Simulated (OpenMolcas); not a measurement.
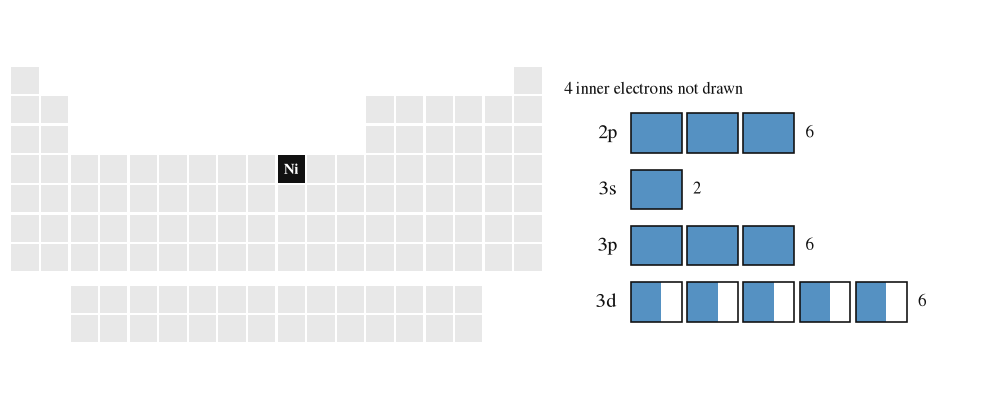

Figure 1. Left, the place of nickel in the periodic table; right, the outer shells of the leading configuration of the lowest level: a box for each of the 2l + 1 orbitals, shaded by the share of the shell that is filled, with the electron count at the right.

## Multiconfigurational calculation, with input and output: Ni⁴⁺

Ni⁴⁺, among 3 point charges of −2.4 e at 1.8 Å, trigonal planar (D3h), whose field is part of the energies. Computed at this level: state-averaged SS-CASPT2, IPEA shift 0.25, imaginary shift 0.1 hartree, closed shells 3s 3p correlated, active space 6 electrons in the shell 3d, basis ANO-RCC-VDZP, DKH2 scalar Hamiltonian, spin-orbit coupling by RASSI with atomic mean-field integrals (OpenMolcas).

Results in brief:

- outcome: converged
- energy of the lowest spin-free term: −1523.79722 hartree
- energy of the lowest spin-orbit level: −1523.79908 hartree
- CASPT2 correlation energy: −0.2972 hartree
- largest spread among components of a term: 98.4 cm⁻¹
- lowest reference weight: 0.956
- hardware: 1 thread of Arm Neoverse V2, 128 GiB of memory available, shared host
- wall time: 6.9 s

Notes:

The components of ⁵E, which symmetry makes degenerate, are split by 98 cm⁻¹ in CASPT2. This is an artefact; the levels of such states rest on averages and are uncertain by about as much. Caveats: point charges lack covalency, field too small at true ligand charges; small active space favours high spin, ground spin may be wrong.

Input file:
```
&GATEWAY
Coord
1

Ni 0.0 0.0 0.0
Basis=ANO-RCC-VDZP
Group=NoSym
NoMove
AngMom=0.0 0.0 0.0
AMFI
XField
3 Angstrom 0
1.800000 0.000000 0.000000 -2.400000
-0.900000 1.558846 0.000000 -2.400000
-0.900000 -1.558846 0.000000 -2.400000
&SEWARD
&RASSCF
FileOrb=start.orb
Symmetry=1
Spin=5
nActEl=6 0 0
Inactive=9
Ras2=5
CIRoot=5 5 1
SDav=5
CIMx=300
Iter=120 100
PrWF=0.3
OrbListing=Nothing
MaxOrb=0
>>> COPY $Project.JobIph JOB001
&RASSCF
FileOrb=start.orb
Symmetry=1
Spin=3
nActEl=6 0 0
Inactive=9
Ras2=5
CIRoot=45 45 1
SDav=45
CIMx=300
Iter=120 100
PrWF=0.3
OrbListing=Nothing
MaxOrb=0
>>> COPY $Project.JobIph JOB002
&RASSCF
FileOrb=start.orb
Symmetry=1
Spin=1
nActEl=6 0 0
Inactive=9
Ras2=5
CIRoot=50 50 1
SDav=50
CIMx=300
Iter=120 100
PrWF=0.3
OrbListing=Nothing
MaxOrb=0
>>> COPY $Project.JobIph JOB003
&RASSI
NrOfJobIphs=3 5 45 50
1 2 3 4 5
1 2 3 4 5 6 7 8 9 10 11 12 13 14 15 16 17 18 19 20 21 22 23 24 25 26 27
28 29 30 31 32 33 34 35 36 37 38 39 40 41 42 43 44 45
1 2 3 4 5 6 7 8 9 10 11 12 13 14 15 16 17 18 19 20 21 22 23 24 25 26 27
28 29 30 31 32 33 34 35 36 37 38 39 40 41 42 43 44 45 46 47 48 49 50
IphNames
JOB001
JOB002
JOB003
EJob
SpinOrbit
DIPRint=1.0
SOCoupling=1000.0
Subsets=2
Property=9
'ANGMOM' 1 'ANGMOM' 2 'ANGMOM' 3 'MLTPL  1' 1 'MLTPL  1' 2 'MLTPL  1' 3
'AMFI' 1 'AMFI' 2 'AMFI' 3
SOProperty=3
'ANGMOM' 1 'ANGMOM' 2 'ANGMOM' 3
>>> COPY JOB001 $Project.JobIph
&CASPT2
Multistate=5 1 2 3 4 5
NoMult
Frozen=5
IPEA=0.25
Imaginary=0.1
MaxIter=60
WThr=0.0 0.3 0.05
PrWF=0.5
NoMix
>>> COPY JOB002 $Project.JobIph
&CASPT2
Multistate=45 1 2 3 4 5 6 7 8 9 10 11 12 13 14 15 16 17 18 19 20 21 22
23 24 25 26 27 28 29 30 31 32 33 34 35 36 37 38 39 40 41 42 43 44 45
NoMult
Frozen=5
IPEA=0.25
Imaginary=0.1
MaxIter=60
WThr=0.0 0.3 0.05
PrWF=0.5
NoMix
>>> COPY JOB003 $Project.JobIph
&CASPT2
Multistate=50 1 2 3 4 5 6 7 8 9 10 11 12 13 14 15 16 17 18 19 20 21 22
23 24 25 26 27 28 29 30 31 32 33 34 35 36 37 38 39 40 41 42 43 44 45 46
47 48 49 50
NoMult
Frozen=5
IPEA=0.25
Imaginary=0.1
MaxIter=60
WThr=0.0 0.3 0.05
PrWF=0.5
NoMix
```

The file start.orb holds starting orbitals from an earlier step. A driver script formed the levels outside the program, from RASSI's spin-orbit matrix and the CASPT2 energies (for multi-state variants, the effective Hamiltonian), averaged over the components of each term or state. The log and the time are those of the CASPT2 step.

Command:
```bash
OMP_NUM_THREADS=1 MOLCAS_MEM=1689 MOLCAS_PROJECT=a pymolcas a.inp > a.log  # once for each step of the input, in one work folder
```

Log (extracts):
```
--- CASPT2 ---
Orbital specifications:
      -----------------------

      Symmetry species                           1
                                                 a
      Frozen orbitals                            5
      Inactive orbitals                          4
      Active orbitals                            5
      Secondary orbitals                        20
      Deleted orbitals                           0
      Number of basis functions                 34
Type of calculation                        SS-CASPT2
      Fock operator                              state-specific
      IPEA shift                                 0.25
      Real shift                                 0.00
      Imaginary shift                            0.10
      The input orbitals will be transformed to quasi-canonical
Reference energy:       -1523.4999864898
      E2 (Non-variational):      -0.2971781173
      Shift correction:          -0.0000541366
      E2 (Variational):          -0.2972322539
      Total energy:           -1523.7972187437
      Residual norm:              0.0000006984
      Reference weight:           0.96440
      Contributions to the CASPT2 correlation energy
      Active & Virtual Only:         -0.0860402861
      One Inactive Excited:          -0.1477338486
      Two Inactive Excited:          -0.0634039826
Reference energy:       -1523.4909848542
      E2 (Non-variational):      -0.2966103720
      Shift correction:          -0.0000537504
      E2 (Variational):          -0.2966641224
      Total energy:           -1523.7876489766
      Residual norm:              0.0000001022
      Reference weight:           0.96453
      Contributions to the CASPT2 correlation energy
      Active & Virtual Only:         -0.0856610891
      One Inactive Excited:          -0.1475127333
      Two Inactive Excited:          -0.0634365496
::    CASPT2 Root  1     Total energy:  -1523.79721874
::    CASPT2 Root  2     Total energy:  -1523.78764898
::    CASPT2 Root  3     Total energy:  -1523.78764895
::    CASPT2 Root  4     Total energy:  -1523.74519673
::    CASPT2 Root  5     Total energy:  -1523.74564490
--- CASPT2 ---
Orbital specifications:
      -----------------------

      Symmetry species                           1
                                                 a
      Frozen orbitals                            5
      Inactive orbitals                          4
      Active orbitals                            5
      Secondary orbitals                        20
      Deleted orbitals                           0
      Number of basis functions                 34
Type of calculation                        SS-CASPT2
      Fock operator                              state-specific
      IPEA shift                                 0.25
      Real shift                                 0.00
      Imaginary shift                            0.10
      The input orbitals will be transformed to quasi-canonical
Reference energy:       -1523.3584382151
      E2 (Non-variational):      -0.3027342176
      Shift correction:          -0.0000551829
      E2 (Variational):          -0.3027894005
      Total energy:           -1523.6612276156
      Residual norm:              0.0000003110
      Reference weight:           0.96362
      Contributions to the CASPT2 correlation energy
      Active & Virtual Only:         -0.0862449785
      One Inactive Excited:          -0.1574909774
      Two Inactive Excited:          -0.0589982617
Reference energy:       -1523.3584335736
      E2 (Non-variational):      -0.3027335153
      Shift correction:          -0.0000551842
      E2 (Variational):          -0.3027886995
      Total energy:           -1523.6612222732
      Residual norm:              0.0000003109
      Reference weight:           0.96362
      Contributions to the CASPT2 correlation energy
      Active & Virtual Only:         -0.0862433081
      One Inactive Excited:          -0.1574945931
      Two Inactive Excited:          -0.0589956141
::    CASPT2 Root  1     Total energy:  -1523.66122762
::    CASPT2 Root  2     Total energy:  -1523.66122227
::    CASPT2 Root  3     Total energy:  -1523.65817913
::    CASPT2 Root  4     Total energy:  -1523.65813885
::    CASPT2 Root  5     Total energy:  -1523.65759037
::    CASPT2 Root  6     Total energy:  -1523.65758650
::    CASPT2 Root  7     Total energy:  -1523.65679191
::    CASPT2 Root  8     Total energy:  -1523.65673862
::    CASPT2 Root  9     Total energy:  -1523.64985141
::    CASPT2 Root 10     Total energy:  -1523.64985138
::    CASPT2 Root 11     Total energy:  -1523.65213627
::    CASPT2 Root 12     Total energy:  -1523.65626612
::    CASPT2 Root 13     Total energy:  -1523.65626680
::    CASPT2 Root 14     Total energy:  -1523.65038437
::    CASPT2 Root 15     Total energy:  -1523.65031433
::    CASPT2 Root 16     Total energy:  -1523.65383285
::    CASPT2 Root 17     Total energy:  -1523.64095269
::    CASPT2 Root 18     Total energy:  -1523.64095274
::    CASPT2 Root 19     Total energy:  -1523.63770387
::    CASPT2 Root 20     Total energy:  -1523.63767921
::    CASPT2 Root 21     Total energy:  -1523.62662696
::    CASPT2 Root 22     Total energy:  -1523.63169223
::    CASPT2 Root 23     Total energy:  -1523.61039696
::    CASPT2 Root 24     Total energy:  -1523.61039702
::    CASPT2 Root 25     Total energy:  -1523.60492370
::    CASPT2 Root 26     Total energy:  -1523.60485686
::    CASPT2 Root 27     Total energy:  -1523.60272841
::    CASPT2 Root 28     Total energy:  -1523.60273131
::    CASPT2 Root 29     Total energy:  -1523.59930254
::    CASPT2 Root 30     Total energy:  -1523.59928826
--- CASPT2 ---
Orbital specifications:
      -----------------------

      Symmetry species                           1
                                                 a
      Frozen orbitals                            5
      Inactive orbitals                          4
      Active orbitals                            5
      Secondary orbitals                        20
      Deleted orbitals                           0
      Number of basis functions                 34
Type of calculation                        SS-CASPT2
      Fock operator                              state-specific
      IPEA shift                                 0.25
      Real shift                                 0.00
      Imaginary shift                            0.10
      The input orbitals will be transformed to quasi-canonical
Reference energy:       -1523.3017871379
      E2 (Non-variational):      -0.3015773884
      Shift correction:          -0.0000542993
      E2 (Variational):          -0.3016316877
      Total energy:           -1523.6034188256
      Residual norm:              0.0000002193
      Reference weight:           0.96392
      Contributions to the CASPT2 correlation energy
      Active & Virtual Only:         -0.0843854014
      One Inactive Excited:          -0.1633233113
      Two Inactive Excited:          -0.0538686757
Reference energy:       -1523.3017871044
      E2 (Non-variational):      -0.3017247586
      Shift correction:          -0.0000543698
      E2 (Variational):          -0.3017791284
      Total energy:           -1523.6035662328
      Residual norm:              0.0000002198
      Reference weight:           0.96389
      Contributions to the CASPT2 correlation energy
      Active & Virtual Only:         -0.0843861324
      One Inactive Excited:          -0.1634699457
      Two Inactive Excited:          -0.0538686805
::    CASPT2 Root  1     Total energy:  -1523.60341883
::    CASPT2 Root  2     Total energy:  -1523.60356623
::    CASPT2 Root  3     Total energy:  -1523.59488962
::    CASPT2 Root  4     Total energy:  -1523.59488989
::    CASPT2 Root  5     Total energy:  -1523.59776147
::    CASPT2 Root  6     Total energy:  -1523.59503825
::    CASPT2 Root  7     Total energy:  -1523.59503568
::    CASPT2 Root  8     Total energy:  -1523.58448940
::    CASPT2 Root  9     Total energy:  -1523.58449544
::    CASPT2 Root 10     Total energy:  -1523.58826981
::    CASPT2 Root 11     Total energy:  -1523.58826805
::    CASPT2 Root 12     Total energy:  -1523.58338522
::    CASPT2 Root 13     Total energy:  -1523.58337862
::    CASPT2 Root 14     Total energy:  -1523.57602815
::    CASPT2 Root 15     Total energy:  -1523.57600434
::    CASPT2 Root 16     Total energy:  -1523.57095008
::    CASPT2 Root 17     Total energy:  -1523.57082670
::    CASPT2 Root 18     Total energy:  -1523.56863606
::    CASPT2 Root 19     Total energy:  -1523.56863583
::    CASPT2 Root 20     Total energy:  -1523.56740327
::    CASPT2 Root 21     Total energy:  -1523.56848128
::    CASPT2 Root 22     Total energy:  -1523.56849984
::    CASPT2 Root 23     Total energy:  -1523.57057563
::    CASPT2 Root 24     Total energy:  -1523.56939173
::    CASPT2 Root 25     Total energy:  -1523.56939303
::    CASPT2 Root 26     Total energy:  -1523.54276664
::    CASPT2 Root 27     Total energy:  -1523.54276681
::    CASPT2 Root 28     Total energy:  -1523.53158458
::    CASPT2 Root 29     Total energy:  -1523.53157440
::    CASPT2 Root 30     Total energy:  -1523.51226588
```

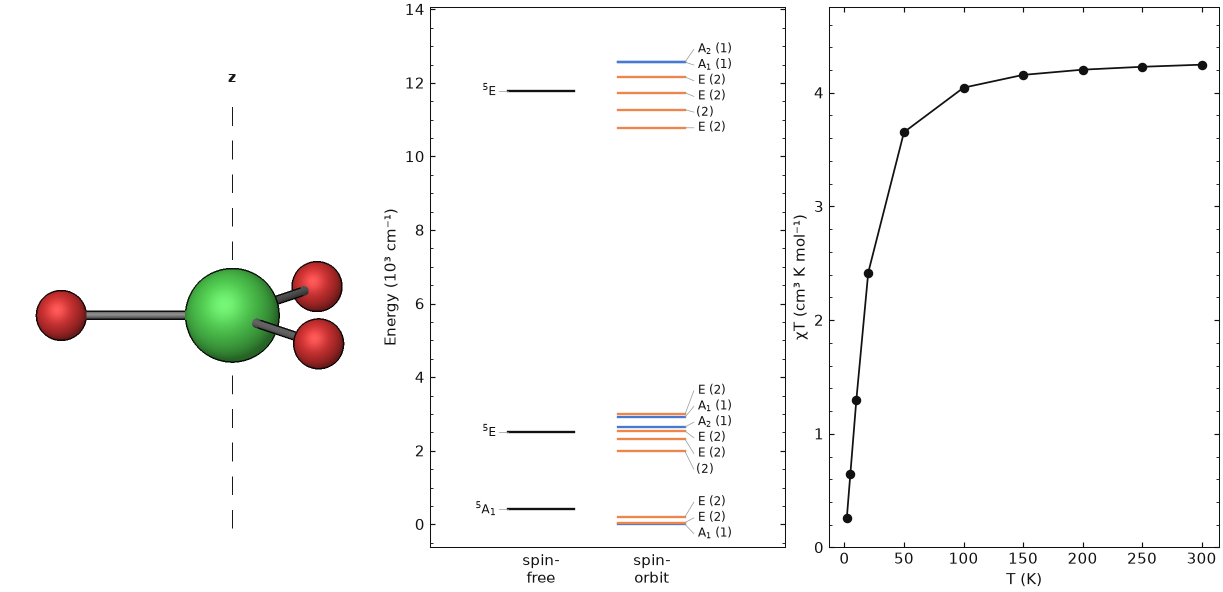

Figure 2. Ni⁴⁺ (3d⁶) among 3 point charges of −2.4 e at 1.8 Å, arranged as: trigonal planar (D3h), with its levels and susceptibility. Labels give the representation in O, Td, D4 or D3 as the site allows (double group for half-integer spin) where it could be assigned and, in brackets, the degeneracy; spin-free states, where drawn, share the zero of the spin-orbit levels. Powder susceptibility by Van Vleck's formula. The ground level is A₁, non-degenerate, 100 % from states of spin multiplicity 5. The next level lies at 48 cm⁻¹ (E). The lowest spin-free state is ⁵A₁, from the free-ion D term; of the same spin there follow at 2,100 cm⁻¹ (⁵E) and 11,400 cm⁻¹ (⁵E) above it. χT is 0.260 cm³ K mol⁻¹ at 2 K and 4.25 at 300 K, an effective moment of 5.83 μB.
